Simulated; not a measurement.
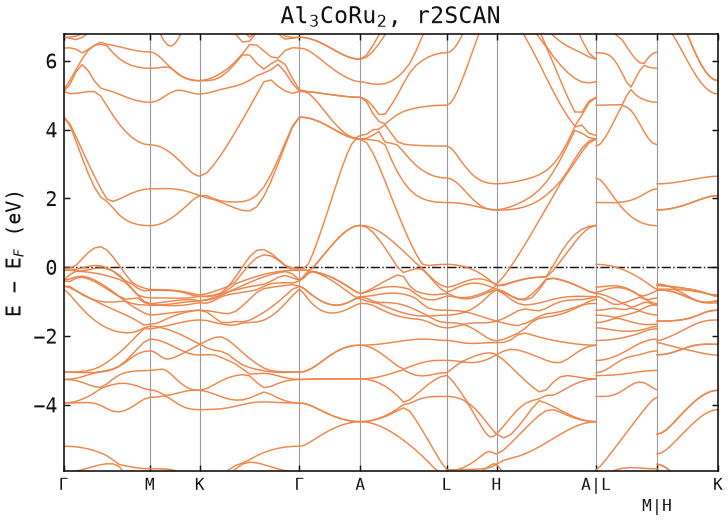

Band structure. Energies are counted from the Fermi level.

Which Bravais lattice do the labels of the path belong to?

A hexagonal (primitive) lattice: the path Γ–M–K–Γ–A–L–H–A|L–M|H–K runs through the special points of its Brillouin zone.

Input of the run:

```
crystal:
  lattice:
    - [4.1854437928, 0.0, 0.0]
    - [-2.0927218964, 3.6247006506, 0.0]
    - [0.0, 0.0, 5.1306291521]
  atoms:
    - { symbol: Al, position: [0.6666666667, 0.3333333333, 0.8364416878] }
    - { symbol: Al, position: [0.3333333333, 0.6666666667, 0.1635583122] }
    - { symbol: Al, position: [0.0, 0.0, 0.5] }
    - { symbol: Co, position: [0.0, 0.0, 0.0] }
    - { symbol: Ru, position: [0.6666666667, 0.3333333333, 0.3285114865] }
    - { symbol: Ru, position: [0.3333333333, 0.6666666667, 0.6714885135] }
basis:
  ecutwfc: 500
kpoints:
  mp_grid: { grid: [12, 12, 8] }
  band_path:
    path:
      - [[0.0, 0.0, 0.0], [0.5, 0.0, 0.0], [0.33333333, 0.33333333, 0.0], [0.0, 0.0, 0.0], [0.0, 0.0, 0.5], [0.5, 0.0, 0.5], [0.33333333, 0.33333333, 0.5], [0.0, 0.0, 0.5]]
      - [[0.5, 0.0, 0.5], [0.5, 0.0, 0.0]]
      - [[0.33333333, 0.33333333, 0.5], [0.33333333, 0.33333333, 0.0]]
    npoints: 14
hamiltonian:
  xc: r2scan
scf:
  occupations: { method: gaussian, width: 0.1 }
  n_extra_bands: 15
output:
  forces: true
  stress: true
  eigenvalues: true
  populations: true
  dos: { projected: true, de: 0.02, nscf_kmesh: { grid: [15, 15, 10] } }
  bader: true
  write_density: true
  write_potential: true
  elf: true
  volumetric_format: npy
```

Run as:
```bash
dft run input.yaml --threads 1 --pin off --max-ram 2560MiB --backend cpu --events-out ev --progress --plain --runs-dir out
```

Metal, semiconductor or insulator?

A metal: 3 bands cross the Fermi level along this path.

The run has no spin polarisation, so a magnetic state may lie lower. The structure is an invented one, so it need not be a known or stable phase.

Time and hardware: the r2SCAN single point behind this (6 atoms in its input) took 96 s on one thread of AMD EPYC 9R45 (Zen 5), with a peak memory of 1.1 GiB. The host was shared, so the time is rough. The program was a development build.
